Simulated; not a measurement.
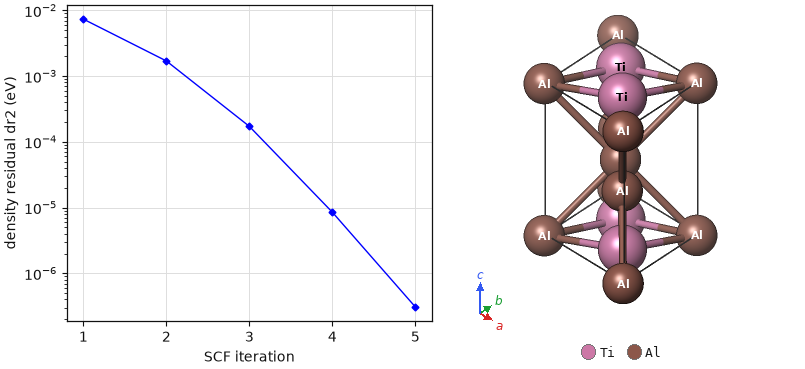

Beside the plot: the structure.

Convergence history. SCF iterations of a calculation: density residual dr2. TiAl$_{2}$ (P1, 6 atoms in the cell); DFT PBE, scalar-relativistic, plane waves, PAW; cutoff 420 eV, 12×12×12 k-mesh, Gaussian smearing of 0.15 eV. The starting density is a sum of atomic densities corrected by a trained network.

It was still iterating, at step 5, when the time limit ended it. The residual is still falling at the last step (down to 3 × 10⁻⁷). From the first spectrum the program read the system as a metal and chose the Kerker preconditioner. The residual starts near 7 × 10⁻³ and ends near 3 × 10⁻⁷ eV.

The PBE single point behind this was stopped at its time limit after 1.9 min of wall time on one thread of AMD EPYC 7R43 (Zen 3). Shared host; development build.
